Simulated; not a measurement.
# Al2Ru: single-point calculation

The run: single-point calculation of Al2Ru (6 atoms in the cell). Method and program: DFT PBEsol, scalar-relativistic, plane waves, PAW, no spin polarisation.

The structure derives from a Materials Project entry. It belongs to a series of runs on one base structure; here: band edges sought over the zone. Figures and captions count atoms from 1; the log counts them from 0 in places.

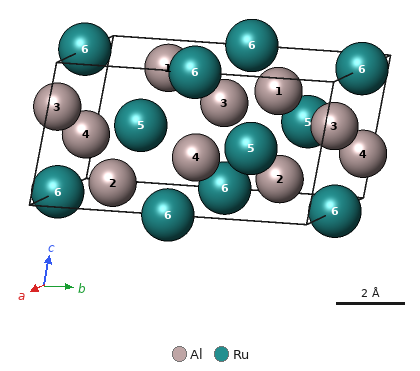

The structure (spheres-only view of the cell 2 times as large as that of the calculation, set on its symmetry axes, seen slightly off an axis; atoms are numbered from 1 in the order of the input).

Input
```yaml
crystal:
  lattice:
    - [-0.0523330971, 3.8988669993, 4.385079349]
    - [2.3323851165, -0.0308483997, 4.385079349]
    - [2.2800520194, 3.8680185996, 0.0]
  atoms:
    - { symbol: Al, position: [0.07681795, 0.4219329059, 0.081898093] }
    - { symbol: Al, position: [0.4219329059, 0.07681795, 0.4193510511] }
    - { symbol: Al, position: [0.17318205, 0.8280670941, 0.168101907] }
    - { symbol: Al, position: [0.8280670941, 0.17318205, 0.8306489489] }
    - { symbol: Ru, position: [0.7504052457, 0.7504052457, 0.7495947543] }
    - { symbol: Ru, position: [0.4995947543, 0.4995947543, 0.5004052457] }
basis:
  ecutwfc: 420
kpoints:
  mp_grid: { grid: [10, 10, 10] }
  band_path: { path: [VBM, CBM], npoints: 2 }
hamiltonian:
  xc: pbesol
scf:
  occupations: { method: gaussian, width: 0.01 }
output:
  forces: true
  stress: true
  eigenvalues: true
checkpoint:
  read: start.run
  write: ck
  compress: false
  write_wavefunctions: false
  write_every: 100000
```

Command:
```bash
dft run input.yaml --threads 1 --pin off --max-ram 2560MiB --backend cpu --events-out ev --progress --plain --runs-dir out
```

The program's output
```
Engine: dft, aarch64-unknown-linux-gnu
Pseudopotentials: kind: paw
Pseudopotential: Al, paw, valence charge 3, recommended cutoff 420 eV (normal), Al.paw
Pseudopotential: Ru, paw, valence charge 16, recommended cutoff 420 eV (normal), Ru.paw
Functional definition: PBEsol
  exchange = pbesol_x
  correlation = pbesol_c
Crystal: 6 atoms, lattice volume = 79.739 Å³
Basis set: ecut = 420 eV, 1577 PW (Γ), exchange–correlation on 80×72×64 points (8 copies of the dense FFT grid, shifted against one another)
Bands: 28, of which v1, the nominal top of the filled ones, is band 22 counted from 1 (21 counted from 0)
Symmetry: 4 space group operations
Space group: C2/c (ITA 15), of the structure as read, at distance tolerance 4.3e-5 Å
k-points: 282 of 1000
Non-local potential: Al, projectors of the file, l = 0: 2, l = 1: 2, l = 2: 1
Non-local potential: Ru, projectors of the file, l = 0: 3, l = 1: 2, l = 2: 2, l = 3: 1
PAW form: soft (Blöchl's): semilocal exchange-correlation on the pseudo side does not see the compensation charge
PAW frozen core: Al, regenerated for the run's functional, and the local potential with it (the file was generated under x = pbe(κ = 0.804, μ = 0.2195149727645171), c = pbe(β = 0.06672455060314922))
PAW frozen core: Ru, regenerated for the run's functional, and the local potential with it (the file was generated under x = pbe(κ = 0.804, μ = 0.2195149727645171), c = pbe(β = 0.06672455060314922))
PAW one-centre angular grid: Al, 110 points (default); XC on 64 Gauss nodes
PAW one-centre angular grid: Ru, 590 points (default); XC on 64 Gauss nodes
Initial density: read from a saved state, or passed on in memory by an earlier SCF of this step, an earlier step, the calling program or the single point that the run made first
Stability of the state it starts from, as read at its close in the unpolarized treatment: not read negative (Ritz values of 1 − χ₀K, real part plus size of imaginary part, from 1.0 to 2.4, by its mixing steps under the symmetry group of the SCF that read it)
Initial wavefunctions: pseudopotential atomic-orbital guess
Functional: x = pbesol(κ = 0.804, μ = 0.12345679012345678), c = pbesol(β = 0.046)
iter 1 solved again at ethr=1.20e-7 eV; its pass at ethr=3.10e-3 eV (dr2=5.28e-5 eV) is discarded
SCF iter   1: F=—  HF=-13735.240760 eV  |F-HF|=—  |Δ(HF+E_count)|=         —  Δρ=3.11e-7  dr2=2.83e-11  ethr=1.20e-7  ⟨swp⟩=3.0  Hψ=58785  notcnv=0
eigensolver tolerance schedule: the retry pair's looser diagonalisation over-reported the residual by 1864436.43 of it (diagonalisation noise at an unbounded share of the residual, at the tolerance the schedule requests for it); recorded, not acted on — ethr = c·dr2/N_el stays at c = 1.0e-1
preconditioner: auto → none  [insulator: Δε(μ)=0.049 eV  Ē_g=6.723 eV  σ=0.010 eV  W_gap=1.00  n_scr=16 (ndim 8)  ℏωp=22.0 eV  f_vac=0.000  D(μ)=0.00/eV (n_scr^D=0)  ε∞_Penn≈11.7]
SCF iter   2: F=-13735.240760 eV  HF=-13735.240760 eV  |F-HF|=1.82e-12  |Δ(HF+E_count)|=   1.80e-8  Δρ=1.57e-7  dr2=5.25e-12  ethr=1.00e-12  ⟨swp⟩=5.1  Hψ=29318  notcnv=0
SCF 1 converged in 2 iterations: F = -13735.240760 eV  dr2 = 5.25e-12
  greatest PAW one-centre occupation: 0.999 electrons in one spin orbital (limit 2), on the Ru atom at site 5 (counted from 0), in its partial waves of l = 0
NSCF: frozen V_eff on 68 k-points
NSCF: frozen V_eff on 68 k-points
NSCF: frozen V_eff on 68 k-points
NSCF: frozen V_eff on 68 k-points
NSCF: frozen V_eff on 68 k-points
NSCF: frozen V_eff on 61 k-points
NSCF: frozen V_eff on 22 k-points
NSCF: frozen V_eff on 28 k-points
NSCF: frozen V_eff on 27 k-points
NSCF: frozen V_eff on 5 k-points
NSCF: frozen V_eff on 14 k-points
NSCF: frozen V_eff on 7 k-points
NSCF: frozen V_eff on 16 k-points
NSCF: frozen V_eff on 3 k-points
SCF converged after 2 iterations
Free energy (F): -13735.240760 eV
Harris-Foulkes:  -13735.240760 eV  (|F-HF|=1.82e-12)
Internal energy: -13735.240760 eV  (E = F + TS)
E sigma→0 (E₀):  -13735.240760 eV
Entropy (-TS):   -0.000000 eV (-0.000 meV/atom)
Fermi energy:    14.731358 eV
--- Per-component energies (eV) ---
  E_band       = -268.794631
  E_kinetic    = 1138.279413
  E_local      = -4147.097648  (includes V_loc(G=0)·N_el)
  E_nonlocal   = 733.623294
  E_hartree    = 1536.221823
  E_xc         = -544.007537
  E_vxc        = -603.606494  (∫ρ·V_xc dr)
  E_paw        = -8620.567001  (= ΣΔE_a)
  E_vpaw       = -462.436508  (= ΣTr[D̂ρ^β])
  E_aug_tail   = -0.000393  (compensation charges beyond the density's cutoff)
  E_ewald      = -3832.275859
  E_core_change = 0.583148  (= ΣΔE_core)
  E_smearing   = -0.000000  (= −TS)
  E_closure    = -0.000000  (closes the sum)
  Σ components = -13735.240760   (vs F -13735.240760, Δ=0.00e0)
--- Forces (eV/Å), atoms counted from 1 ---
  atom   1  Al    -0.00081785     0.00023807    -0.00151749
  atom   2  Al     0.00081785    -0.00023807    -0.00151749
  atom   3  Al     0.00081785    -0.00023807     0.00151749
  atom   4  Al    -0.00081785     0.00023807     0.00151749
  atom   5  Ru     0.00000000     0.00000000    -0.00301003
  atom   6  Ru    -0.00000000    -0.00000000     0.00301003
  max |Σ_I F_I| component: 8.67e-19 eV/Å
--- Stress (GPa, compression-positive) ---
        5.140376       3.073216      -0.000000
        3.073215       9.082045       0.000000
       -0.000000       0.000000       2.931804
  P = ⅓ Tr σ = 5.7181 GPa (57.181 kbar)
--- Band table (eV; the first three rows and the last of 282) ---
  k-point 0: bands = ["-57.8633", "-57.8484", "-28.0388", "-27.9565", "-27.9385", "-27.8979", "-27.8869", "-27.8798", "3.3839", "8.2369", "9.8072", "9.8407", "10.3413", "10.9567", "11.0988", "11.1247", "11.2372", "11.5045", "12.5941", "13.3276", "13.6649", "14.7074", "16.3256", "16.9674", "17.0594", "17.4140", "17.5933", "18.1783"]
  k-point 1: bands = ["-57.8630", "-57.8487", "-28.0376", "-27.9594", "-27.9373", "-27.8982", "-27.8863", "-27.8802", "3.5081", "8.2442", "9.4563", "9.8949", "10.0846", "11.0386", "11.1125", "11.3084", "11.4155", "11.6208", "12.5263", "13.2811", "13.6311", "14.1608", "16.3392", "16.4032", "17.0602", "17.2595", "17.4869", "18.4574"]
  k-point 2: bands = ["-57.8622", "-57.8494", "-28.0343", "-27.9659", "-27.9359", "-27.8982", "-27.8852", "-27.8811", "3.8747", "8.2159", "8.8882", "9.6507", "10.0845", "10.9066", "11.0534", "11.4400", "11.6413", "12.1246", "12.5009", "13.0951", "13.2818", "13.5410", "15.6372", "16.3005", "16.8454", "16.9887", "18.0598", "18.7577"]
  k-point 281: bands = ["-57.8563", "-57.8553", "-27.9937", "-27.9868", "-27.9383", "-27.9361", "-27.8757", "-27.8714", "5.2889", "5.3480", "9.2402", "9.3502", "10.7276", "10.8003", "11.0211", "11.0397", "12.3037", "12.4422", "12.9481", "13.0067", "13.1554", "13.5053", "16.9832", "17.0601", "17.2983", "17.3689", "18.2594", "18.4921"]
```

Results in brief

- outcome: converged
- space group (tolerance 0.01 Å): C2/c (15)
- electrons treated: 44
- free energy: −13735.2408 eV
- Fermi energy: 14.731 eV
- gap on the k-point mesh: 0.05 eV
- gap on the band path: 0.04 eV
- pressure: 5.72 GPa
- largest force (length of the vector): 0.003 eV/Å
- hardware: 1 thread of Arm Neoverse V2, 24 GiB of memory available, shared host
- wall time: 38 s
- peak memory: 0.67 GiB
